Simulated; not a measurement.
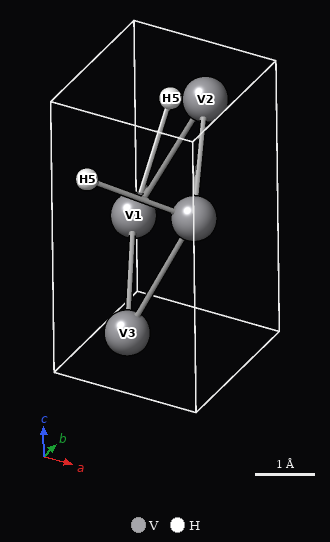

The starting structure (ball-and-stick view of the cell of the calculation, set on other vectors, seen slightly off an axis; atoms are numbered from 1 in the order of the input).

**Geometry relaxation, with input and output: V4H (part 1 of 2)**

System: V4H (5 atoms in the cell).
Method: DFT, PBE, plane waves, PAW, no spin polarisation.

The structure derives from an entry of the Crystallography Open Database. Figures and captions count atoms from 1; the log counts them from 0 in places.

## Input file
```yaml
crystal:
  lattice:
    - [4.3847557498, -2.9534255646, 0.0313772968]
    - [2.1933943373, 1.4782900609, 0.01348409]
    - [-0.3918430263, -0.0034734477, 4.3232980901]
  atoms:
    - { symbol: V, position: [0.3749367822, 0.7548249693, 0.7477131881] }
    - { symbol: V, position: [0.8887495553, 0.771415732, 0.7270795728] }
    - { symbol: V, position: [0.1250632178, 0.2451750307, 0.2522868119] }
    - { symbol: V, position: [0.6112504447, 0.228584268, 0.2729204272] }
    - { symbol: H, position: [0.75, 0.5, 0.0] }
basis:
  ecutwfc: 420
kpoints:
  mp_grid: { grid: [6, 12, 8] }
hamiltonian:
  xc: pbe
scf:
  occupations: { method: fermi_dirac, width: 0.01 }
  algorithm: direct_min
output:
  forces: true
  eigenvalues: true
  stress: true
relax:
  adjacent_minimum: "off"
  f_tol: 0.025
  max_steps: 70
  cell: { stress_tol: 0.12 }
accuracy: low
```

Launch command:
```bash
dft run input.yaml --threads 2 --pin off --max-ram 5120MiB --backend cpu --events-out ev --progress --plain --runs-dir out
```

## Log
```
The last accepted step is kept in [file] (removed where the run ends without a failure and the disk answers)
Engine: dft, aarch64-unknown-linux-gnu
Pseudopotentials: kind: paw
Pseudopotential: V, paw, valence charge 13, recommended cutoff 420 eV (normal), V.paw
Pseudopotential: H, paw, valence charge 1, recommended cutoff 420 eV (normal), H.paw
Functional definition: PBE
  parameter kappa = 0.804
  parameter beta = 0.06672455060314922
  exchange = pbe_x(kappa = kappa, mu = beta*pi^2/3)
  correlation = pbe_c(beta = beta)
Crystal: 5 atoms, lattice volume = 56.064 Å³
Basis set: ecut = 420 eV, 1097 PW (Γ), exchange–correlation on 72×36×60 points (8 copies of the dense FFT grid, shifted against one another)
Bands: 32, of which v1, the nominal top of the filled ones, is band 27 counted from 1 (26 counted from 0)
Symmetry: 2 space group operations
Space group: P-1 (ITA 2), of the structure as read, at distance tolerance 3.8e-5 Å
k-points: 292 of 576
Non-local potential: V, projectors of the file, l = 0: 3, l = 1: 2, l = 2: 3, l = 3: 1
Non-local potential: H, projectors of the file, l = 0: 2, l = 1: 1
PAW form: soft (Blöchl's): semilocal exchange-correlation on the pseudo side does not see the compensation charge
PAW one-centre angular grid: V, 590 points (default); XC on 64 Gauss nodes
PAW one-centre angular grid: H, 110 points (default); XC on 64 Gauss nodes
Initial density: superposition of atomic densities (neutral atoms: chi_scale 0, normalization atom), corrected by the library's trained network
Initial wavefunctions: pseudopotential atomic-orbital guess
Functional: x = pbe(κ = 0.804, μ = 0.2195149727645171), c = pbe(β = 0.06672455060314922)
SCF iter   1: F=—  HF=-11665.824659 eV  |F-HF|=—  |Δ(HF+E_count)|=         —  Δρ=5.36e-3  dr2=1.87e-2  ethr=1.77e-3  ⟨swp⟩=4.8  Hψ=37017  notcnv=0
preconditioner: auto → Kerker (q_TF=auto, 2.703 Å⁻¹)  [metal: Δε(μ)=0.002 eV  Ē_g=3.400 eV  σ=0.010 eV  W_gap=0.04  n_scr=14 (ndim 8)  ℏωp=22.7 eV  f_vac=0.000  D(μ)=7.32/eV (n_scr^D=100)]
SCF iter   2: F=—  HF=-11665.826540 eV  |F-HF|=—  |Δ(HF+E_count)|=   1.88e-3  Δρ=2.21e-3  dr2=4.07e-3  ethr=3.54e-5  ⟨swp⟩=4.4  Hψ=24801  notcnv=0  defer=305
SCF iter   3: F=—  HF=-11665.825680 eV  |F-HF|=—  |Δ(HF+E_count)|=   8.60e-4  Δρ=1.63e-3  dr2=2.59e-3  ethr=7.68e-6  ⟨swp⟩=4.5  Hψ=22033  notcnv=0  defer=116
iter 4 solved again at ethr=6.96e-8 eV; its pass at ethr=4.89e-6 eV (dr2=3.69e-5 eV) is discarded
SCF iter   4: F=—  HF=-11665.825548 eV  |F-HF|=—  |Δ(HF+E_count)|=   1.32e-4  Δρ=3.47e-4  dr2=1.52e-4  ethr=6.96e-8  ⟨swp⟩=5.6  Hψ=47748  notcnv=0  defer=68
eigensolver tolerance schedule calibrated: the retry pair's looser diagonalisation under-reported the residual by θ = 0.76 (0.41/decade); ethr = c·dr2/N_el runs at the constant in force after the calibration composes with the one it found (an armed cap, an earlier calibration), c = 5.9e-3
SCF iter   5: F=—  HF=-11665.825537 eV  |F-HF|=—  |Δ(HF+E_count)|=   1.07e-5  Δρ=5.18e-5  dr2=1.85e-6  ethr=1.70e-8  ⟨swp⟩=4.2  Hψ=21175  notcnv=0  defer=12
SCF iter   6: F=—  HF=-11665.825537 eV  |F-HF|=—  |Δ(HF+E_count)|=   3.16e-7  Δρ=9.40e-6  dr2=6.41e-8  ethr=2.08e-10  ⟨swp⟩=5.2  Hψ=28926  notcnv=0  defer=3
SCF iter   7: F=-11665.825537 eV  HF=-11665.825537 eV  |F-HF|=2.02e-9  |Δ(HF+E_count)|=   1.35e-8  Δρ=1.96e-6  dr2=2.17e-9  ethr=7.20e-12  ⟨swp⟩=5.0  Hψ=28863  notcnv=0  defer=3
SCF 1 converged in 7 iterations: F = -11665.825537 eV  dr2 = 2.17e-9
  Residual-converged pass: ⟨swp⟩=2.0  Hψ=16266  notcnv=0  max |occ|·‖R‖ = 6.1e-6 eV (tolerance 6.7e-6 eV)  dr2=2.21e-9  dr2_onsite=3.28e-10  max |Δocc| = 7.4e-11
  greatest PAW one-centre occupation: 1.000 electrons in one spin orbital (limit 2), on the V atom at site 2 (counted from 0), in its partial waves of l = 0
relax step   1: F+E_penalty+E_count = -11665.82553670 eV  Δ(F+E_penalty+E_count) = +0.000e0 eV  max|allowed force component| = 3.244e-2 eV/Å  Δτ_max = 0.0000 Å  P = +0.252 GPa  Ω = 56.064 Å³  (7 SCF iters, dr2 threshold 1.00e-7 eV, accepted)
Crystal: 5 atoms, lattice volume = 56.176 Å³
Basis set: ecut = 420 eV, 1105 PW (Γ), exchange–correlation on 72×36×60 points (8 copies of the dense FFT grid, shifted against one another)
Initial density: handed on by an earlier stage of this run
Initial wavefunctions: those handed on with the density
iter 1 solved again at ethr=2.04e-6 eV; its pass at ethr=1.00e-1 eV (dr2=1.08e-3 eV) is discarded
SCF iter   1: F=—  HF=-11665.826620 eV  |F-HF|=—  |Δ(HF+E_count)|=         —  Δρ=1.37e-3  dr2=1.61e-3  ethr=2.04e-6  ⟨swp⟩=6.8  Hψ=56490  notcnv=1
preconditioner: auto → Kerker (q_TF=auto, 2.702 Å⁻¹)  [metal: Δε(μ)=0.001 eV  Ē_g=3.391 eV  σ=0.010 eV  W_gap=0.02  n_scr=14 (ndim 8)  ℏωp=22.7 eV  f_vac=0.000  D(μ)=6.93/eV (n_scr^D=92)]
SCF iter   2: F=—  HF=-11665.826568 eV  |F-HF|=—  |Δ(HF+E_count)|=   5.24e-5  Δρ=6.72e-4  dr2=4.18e-4  ethr=2.04e-6  ⟨swp⟩=5.5  Hψ=25550  notcnv=0  defer=100
iter 3 solved again at ethr=3.82e-8 eV; its pass at ethr=7.88e-7 eV (dr2=2.02e-5 eV) is discarded
SCF iter   3: F=—  HF=-11665.826513 eV  |F-HF|=—  |Δ(HF+E_count)|=   5.50e-5  Δρ=2.09e-4  dr2=3.10e-5  ethr=3.82e-8  ⟨swp⟩=5.0  Hψ=41709  notcnv=0  defer=3
eigensolver tolerance schedule calibrated: the retry pair's looser diagonalisation under-reported the residual by θ = 0.35 (0.26/decade); ethr = c·dr2/N_el runs at the constant in force after the calibration composes with the one it found (an armed cap, an earlier calibration), c = 1.4e-2
SCF iter   4: F=-11665.826505 eV  HF=-11665.826505 eV  |F-HF|=5.11e-8  |Δ(HF+E_count)|=   7.82e-6  Δρ=1.23e-5  dr2=5.26e-8  ethr=8.43e-9  ⟨swp⟩=3.0  Hψ=18482  notcnv=0
SCF 2 converged in 4 iterations: F = -11665.826505 eV  dr2 = 5.26e-8
  Residual-converged pass: ⟨swp⟩=3.1  Hψ=24880  notcnv=0  max |occ|·‖R‖ = 1.5e-5 eV (tolerance 1.5e-5 eV)  dr2=7.31e-8  dr2_onsite=1.73e-8  max |Δocc| = 4.2e-8
relax step   2: F+E_penalty+E_count = -11665.82650492 eV  Δ(F+E_penalty+E_count) = -9.682e-4 eV  max|allowed force component| = 1.338e-2 eV/Å  Δτ_max = 0.0039 Å  P = -0.117 GPa  Ω = 56.176 Å³  energy of the carried Pulay correction = -8.964e-5 eV  (4 SCF iters, dr2 threshold 5.00e-7 eV, accepted)
Crystal: 5 atoms, lattice volume = 56.162 Å³
Basis set: ecut = 420 eV, 1103 PW (Γ), exchange–correlation on 72×36×60 points (8 copies of the dense FFT grid, shifted against one another)
iter 1 solved again at ethr=8.88e-7 eV; its pass at ethr=1.00e-1 eV (dr2=4.71e-4 eV) is discarded
SCF iter   1: F=—  HF=-11665.827507 eV  |F-HF|=—  |Δ(HF+E_count)|=         —  Δρ=1.26e-3  dr2=6.55e-4  ethr=8.88e-7  ⟨swp⟩=11.7  Hψ=60079  notcnv=33
preconditioner: auto → Kerker (q_TF=auto, 2.702 Å⁻¹)  [metal: Δε(μ)=0.002 eV  Ē_g=3.394 eV  σ=0.010 eV  W_gap=0.06  n_scr=14 (ndim 8)  ℏωp=22.7 eV  f_vac=0.000  D(μ)=5.58/eV (n_scr^D=72)]
SCF iter   2: F=—  HF=-11665.827454 eV  |F-HF|=—  |Δ(HF+E_count)|=   5.27e-5  Δρ=5.92e-4  dr2=1.82e-4  ethr=8.88e-7  ⟨swp⟩=5.6  Hψ=26285  notcnv=0  defer=137
SCF iter   3: F=—  HF=-11665.827400 eV  |F-HF|=—  |Δ(HF+E_count)|=   5.41e-5  Δρ=1.87e-4  dr2=4.61e-5  ethr=3.43e-7  ⟨swp⟩=3.2  Hψ=20255  notcnv=0  defer=27
iter 4 solved again at ethr=1.88e-9 eV; its pass at ethr=8.69e-8 eV (dr2=9.97e-7 eV) is discarded
SCF iter   4: F=—  HF=-11665.827392 eV  |F-HF|=—  |Δ(HF+E_count)|=   7.72e-6  Δρ=4.86e-5  dr2=2.38e-6  ethr=1.88e-9  ⟨swp⟩=5.0  Hψ=42509  notcnv=0
eigensolver tolerance schedule calibrated: the retry pair's looser diagonalisation under-reported the residual by θ = 0.58 (0.35/decade); ethr = c·dr2/N_el runs at the constant in force after the calibration composes with the one it found (an armed cap, an earlier calibration), c = 8.2e-3
SCF iter   5: F=-11665.827392 eV  HF=-11665.827392 eV  |F-HF|=1.14e-8  |Δ(HF+E_count)|=   4.31e-7  Δρ=6.11e-6  dr2=1.36e-8  ethr=3.69e-10  ⟨swp⟩=3.0  Hψ=20259  notcnv=0
SCF 3 converged in 5 iterations: F = -11665.827392 eV  dr2 = 1.36e-8
  Residual-converged pass: ⟨swp⟩=3.0  Hψ=18612  notcnv=0  max |occ|·‖R‖ = 1.5e-5 eV (tolerance 1.5e-5 eV)  dr2=1.57e-8  dr2_onsite=3.33e-9  max |Δocc| = 4.9e-9
relax step   3: F+E_penalty+E_count = -11665.82739181 eV  Δ(F+E_penalty+E_count) = -8.869e-4 eV  max|allowed force component| = 1.690e-2 eV/Å  Δτ_max = 0.0022 Å  P = -0.075 GPa  Ω = 56.162 Å³  energy of the carried Pulay correction = -7.831e-5 eV  (5 SCF iters, dr2 threshold 5.00e-7 eV, accepted)
Crystal: 5 atoms, lattice volume = 56.221 Å³
Basis set: ecut = 420 eV, 1101 PW (Γ), exchange–correlation on 72×36×60 points (8 copies of the dense FFT grid, shifted against one another)
iter 1 solved again at ethr=1.54e-6 eV; its pass at ethr=1.00e-1 eV (dr2=8.16e-4 eV) is discarded
SCF iter   1: F=—  HF=-11665.828148 eV  |F-HF|=—  |Δ(HF+E_count)|=         —  Δρ=1.84e-3  dr2=1.22e-3  ethr=1.54e-6  ⟨swp⟩=13.2  Hψ=61607  notcnv=41
preconditioner: auto → Kerker (q_TF=auto, 2.702 Å⁻¹)  [metal: Δε(μ)=0.003 eV  Ē_g=3.391 eV  σ=0.010 eV  W_gap=0.08  n_scr=14 (ndim 8)  ℏωp=22.7 eV  f_vac=0.000  D(μ)=5.12/eV (n_scr^D=64)]
SCF iter   2: F=—  HF=-11665.827908 eV  |F-HF|=—  |Δ(HF+E_count)|=   2.40e-4  Δρ=4.91e-4  dr2=2.03e-4  ethr=1.54e-6  ⟨swp⟩=5.8  Hψ=26322  notcnv=0  defer=211
iter 3 solved again at ethr=5.58e-9 eV; its pass at ethr=3.84e-7 eV (dr2=2.96e-6 eV) is discarded
SCF iter   3: F=—  HF=-11665.827857 eV  |F-HF|=—  |Δ(HF+E_count)|=   5.13e-5  Δρ=1.06e-4  dr2=4.96e-6  ethr=5.58e-9  ⟨swp⟩=5.1  Hψ=44258  notcnv=0  defer=6
eigensolver tolerance schedule calibrated: the retry pair's looser diagonalisation under-reported the residual by θ = 0.40 (0.22/decade); ethr = c·dr2/N_el runs at the constant in force after the calibration composes with the one it found (an armed cap, an earlier calibration), c = 2.1e-2
SCF iter   4: F=—  HF=-11665.827856 eV  |F-HF|=—  |Δ(HF+E_count)|=   1.38e-6  Δρ=1.73e-5  dr2=2.55e-7  ethr=1.94e-9  ⟨swp⟩=3.7  Hψ=22261  notcnv=0  defer=1
SCF iter   5: F=-11665.827856 eV  HF=-11665.827856 eV  |F-HF|=6.24e-9  |Δ(HF+E_count)|=   7.56e-8  Δρ=2.91e-6  dr2=7.44e-9  ethr=1.00e-10  ⟨swp⟩=4.3  Hψ=24129  notcnv=0  defer=1
SCF 4 converged in 5 iterations: F = -11665.827856 eV  dr2 = 7.44e-9
  Residual-converged pass: ⟨swp⟩=2.8  Hψ=17631  notcnv=0  max |occ|·‖R‖ = 1.5e-5 eV (tolerance 1.5e-5 eV)  dr2=8.14e-9  dr2_onsite=6.12e-10  max |Δocc| = 5.3e-9
relax step   4: F+E_penalty+E_count = -11665.82785561 eV  Δ(F+E_penalty+E_count) = -4.638e-4 eV  max|allowed force component| = 1.470e-2 eV/Å  Δτ_max = 0.0016 Å  P = -0.300 GPa  Ω = 56.221 Å³  energy of the carried Pulay correction = -1.253e-4 eV  (5 SCF iters, dr2 threshold 5.00e-7 eV, accepted)
Crystal: 5 atoms, lattice volume = 56.078 Å³
iter 1 solved again at ethr=1.60e-7 eV; its pass at ethr=1.00e-1 eV (dr2=8.46e-5 eV) is discarded
SCF iter   1: F=—  HF=-11665.828279 eV  |F-HF|=—  |Δ(HF+E_count)|=         —  Δρ=4.13e-4  dr2=6.35e-5  ethr=1.60e-7  ⟨swp⟩=14.8  Hψ=64525  notcnv=35
preconditioner: auto → Kerker (q_TF=auto, 2.703 Å⁻¹)  [metal: Δε(μ)=0.003 eV  Ē_g=3.400 eV  σ=0.010 eV  W_gap=0.08  n_scr=14 (ndim 8)  ℏωp=22.7 eV  f_vac=0.000  D(μ)=5.12/eV (n_scr^D=64)]
SCF iter   2: F=—  HF=-11665.828282 eV  |F-HF|=—  |Δ(HF+E_count)|=   2.65e-6  Δρ=3.16e-4  dr2=4.78e-5  ethr=1.20e-7  ⟨swp⟩=4.1  Hψ=26015  notcnv=0  defer=1
SCF iter   3: F=—  HF=-11665.828269 eV  |F-HF|=—  |Δ(HF+E_count)|=   1.26e-5  Δρ=8.14e-5  dr2=5.64e-6  ethr=9.02e-8  ⟨swp⟩=2.0  Hψ=17345  notcnv=0
iter 4 solved again at ethr=2.07e-11 eV; its pass at ethr=1.06e-8 eV (dr2=1.10e-8 eV) is discarded
SCF iter   4: F=-11665.828269 eV  HF=-11665.828269 eV  |F-HF|=7.97e-8  |Δ(HF+E_count)|=   5.46e-7  Δρ=1.04e-5  dr2=9.35e-8  ethr=2.07e-11  ⟨swp⟩=6.0  Hψ=50240  notcnv=0
eigensolver tolerance schedule calibrated: the retry pair's looser diagonalisation under-reported the residual by θ = 0.88 (0.33/decade); ethr = c·dr2/N_el runs at the constant in force after the calibration composes with the one it found (an armed cap, an earlier calibration), c = 9.4e-3
SCF 5 converged in 4 iterations: F = -11665.828269 eV  dr2 = 9.35e-8
  Residual-converged pass: ⟨swp⟩=1.7  Hψ=9819  notcnv=0  max |occ|·‖R‖ = 1.5e-5 eV (tolerance 1.5e-5 eV)  dr2=9.35e-8  dr2_onsite=8.79e-9  max |Δocc| = 9.5e-12
relax step   5: F+E_penalty+E_count = -11665.82826883 eV  Δ(F+E_penalty+E_count) = -4.132e-4 eV  max|allowed force component| = 9.221e-3 eV/Å  Δτ_max = 0.0013 Å  P = +0.164 GPa  Ω = 56.078 Å³  energy of the carried Pulay correction = -1.134e-5 eV  (4 SCF iters, dr2 threshold 5.00e-7 eV, accepted)
Crystal: 5 atoms, lattice volume = 56.128 Å³
iter 1 solved again at ethr=4.98e-7 eV; its pass at ethr=1.00e-1 eV (dr2=2.64e-4 eV) is discarded
SCF iter   1: F=—  HF=-11665.828343 eV  |F-HF|=—  |Δ(HF+E_count)|=         —  Δρ=5.68e-4  dr2=2.09e-4  ethr=4.98e-7  ⟨swp⟩=8.9  Hψ=54167  notcnv=15
preconditioner: auto → Kerker (q_TF=auto, 2.702 Å⁻¹)  [metal: Δε(μ)=0.003 eV  Ē_g=3.396 eV  σ=0.010 eV  W_gap=0.07  n_scr=14 (ndim 8)  ℏωp=22.7 eV  f_vac=0.000  D(μ)=5.25/eV (n_scr^D=66)]
SCF iter   2: F=—  HF=-11665.828351 eV  |F-HF|=—  |Δ(HF+E_count)|=   7.57e-6  Δρ=3.42e-4  dr2=1.16e-4  ethr=3.94e-7  ⟨swp⟩=4.0  Hψ=21109  notcnv=0  defer=39
iter 3 solved again at ethr=1.42e-8 eV; its pass at ethr=2.18e-7 eV (dr2=7.52e-6 eV) is discarded
SCF iter   3: F=—  HF=-11665.828326 eV  |F-HF|=—  |Δ(HF+E_count)|=   2.55e-5  Δρ=1.39e-4  dr2=1.91e-5  ethr=1.42e-8  ⟨swp⟩=5.0  Hψ=40827  notcnv=0
eigensolver tolerance schedule calibrated: the retry pair's looser diagonalisation under-reported the residual by θ = 0.61 (0.51/decade); ethr = c·dr2/N_el runs at the constant in force after the calibration composes with the one it found (an armed cap, an earlier calibration), c = 3.8e-3
SCF iter   4: F=-11665.828323 eV  HF=-11665.828323 eV  |F-HF|=5.20e-8  |Δ(HF+E_count)|=   2.35e-6  Δρ=1.26e-5  dr2=5.53e-8  ethr=1.38e-9  ⟨swp⟩=3.0  Hψ=21721  notcnv=0
SCF 6 converged in 4 iterations: F = -11665.828323 eV  dr2 = 5.53e-8
  Residual-converged pass: ⟨swp⟩=3.2  Hψ=23287  notcnv=0  max |occ|·‖R‖ = 9.3e-6 eV (tolerance 9.3e-6 eV)  dr2=4.94e-8  dr2_onsite=1.30e-8  max |Δocc| = 3.9e-8
relax step   6: F+E_penalty+E_count = -11665.82832317 eV  Δ(F+E_penalty+E_count) = -5.434e-5 eV  max|allowed force component| = 5.487e-3 eV/Å  Δτ_max = 0.0022 Å  P = +0.012 GPa  Ω = 56.128 Å³  energy of the carried Pulay correction = -5.139e-5 eV  (4 SCF iters, dr2 threshold 1.96e-7 eV, accepted)
Initial wavefunctions: pseudopotential atomic-orbital guess (no wavefunctions were taken with the density)
iter 1 solved again at ethr=2.42e-7 eV; its pass at ethr=1.00e-1 eV (dr2=1.28e-4 eV) is discarded
```

Timing: the run behind this (5 atoms in its input) took 5.4 min (wall time) on 2 threads of Arm Neoverse V1, with a peak memory of 1.5 GiB. The host was shared, and the program was a development build.
